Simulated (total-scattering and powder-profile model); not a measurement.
# EuCd₂P₂: G(r) from the crystal structure

EuCd₂P₂, trigonal, space group P3̄m1 (No. 164), a = 4.340 Å and c = 7.133 Å (computed by DFT). G(r) = 4πr(ρ(r) − ρ₀) was simulated for X-rays from the atoms' positions and thermal motion, cut at Q = 18 Å⁻¹ as a measurement would be.

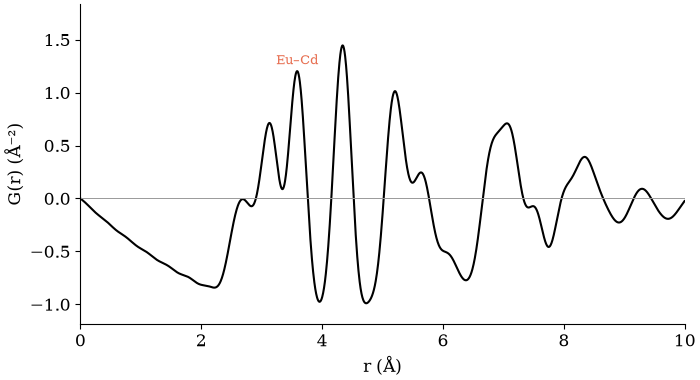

Cd–P pairs make the first peak, at 2.69 Å. In the structure Cd has three P neighbours at 2.64 Å. Cd–P pairs at 2.79 Å lie under the same peak or beside it. Next come Eu–P pairs at 3.06 Å. The crystal is a sphere 12 Å across. Pairs farther apart than that don't exist, so G(r) dies out towards it. With X-rays a pair counts by the product of its electrons: Eu–Eu weighs 18 times as much as P–P.
